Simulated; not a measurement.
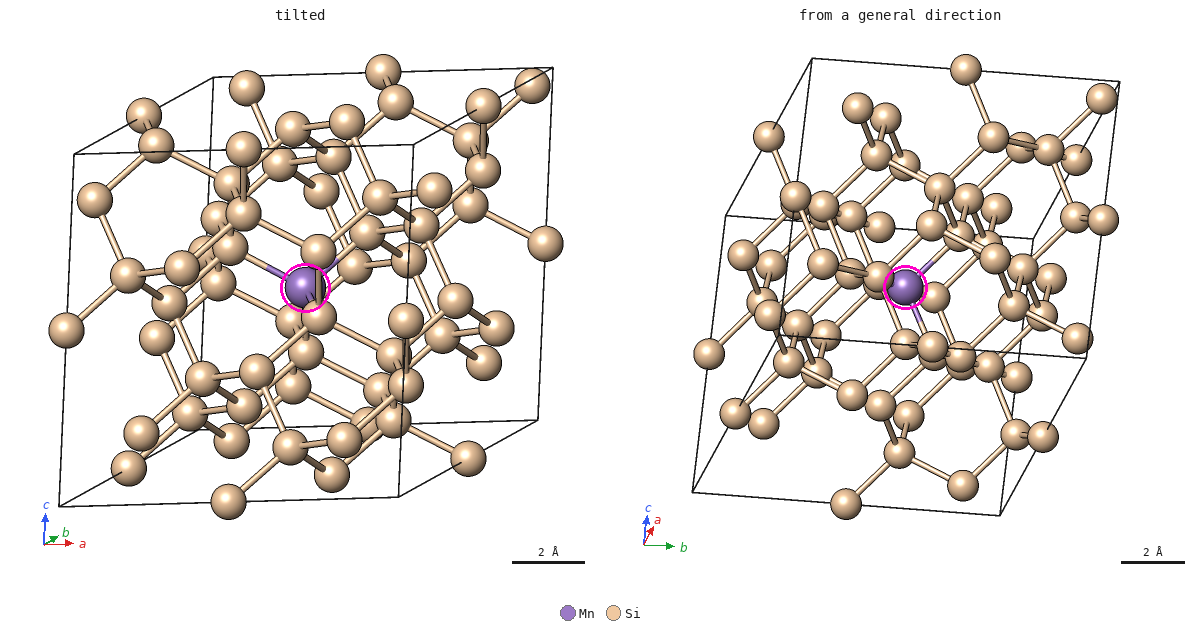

Shown here is a ball-and-stick view of the crystal, taken slightly off an axis and from a general direction. The wireframe shows the supercell. The host is Si, in a cell of 48 sites, and the cell carries a charge of +1. A ring marks the defect's site.

> How does this supercell depart from the perfect host?

Manganese on a silicon site (a substitutional impurity). It is bonded to four Si in a tetrahedral arrangement at about 2.4 Å.

Theory: DFT PBE, scalar-relativistic, plane waves, PAW. Numerical settings: cutoff 420 eV, 2×2×2 k-mesh, Gaussian smearing of 0.02 eV, collinear spins.

> Does the defect carry a magnetic moment?

Yes, 2.0 μB in the cell.

The atoms were relaxed in the host's cell with DFT PBE, scalar-relativistic, plane waves, PAW.

Run time: a run of the PBE relaxation behind this (48 atoms in its input) took 68 s (wall time) on 4 threads of Arm Neoverse V2, with a peak memory of 3 GiB. The machine was shared with other jobs. The program was a development build.
